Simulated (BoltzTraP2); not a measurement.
# Ca₂AsI: S against the chemical potential

Ca₂AsI, trigonal, space group R3̄m (No. 166), a = 4.268 Å and c = 21.613 Å. Bands from the unnamed code with LDA, interpolated and summed by BoltzTraP2 with a constant relaxation time.

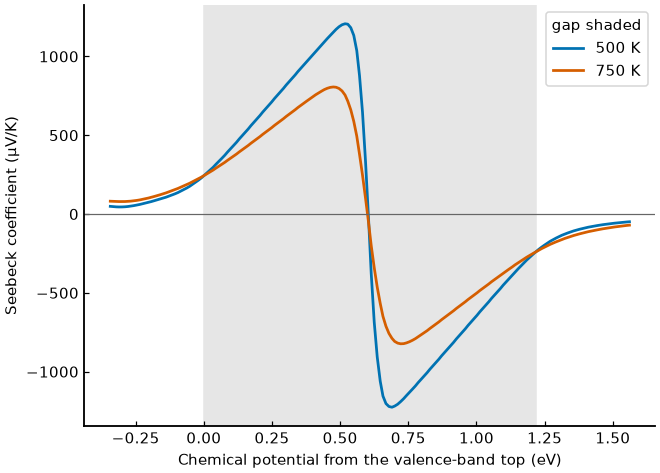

At 500 K S reaches 1207 µV/K on the hole side of the gap and −1226 µV/K on the electron side. It passes through zero at 0.60 eV, where the parts of holes and electrons cancel, close to the middle of the gap. The rule of Goldsmid and Sharp, E_g ≈ 2e|S|T at the largest |S|, gives 1.23 eV; the gap of these bands is 1.22 eV. LDA tends to make gaps too small, and the peaks with them. The bands have no spin–orbit coupling, which in a crystal with I shifts and splits the band edges somewhat.

Values given without a source come from calculations.

Measured cost of this study's runs, whether or not they are used above (LDA, Ca2AsI, 4 atoms), all on 2 threads of Intel Xeon Platinum 8375C at 2.90GHz (Ice Lake), shared host:

| program | run | k-mesh | cutoff | dense mesh | wall time |
| --- | --- | --- | --- | --- | --- |
| unnamed code | cell relaxation | 9×9×9 | 420 eV | – | 27 s |
| unnamed code | SCF, dense-mesh levels and bands, from a saved state | 9×9×9 | 420 eV | 18×18×18 | 28 s |
| BoltzTraP2 | BoltzTraP2 interpolation and integration | – | – | 18×18×18 | 7.7 s |
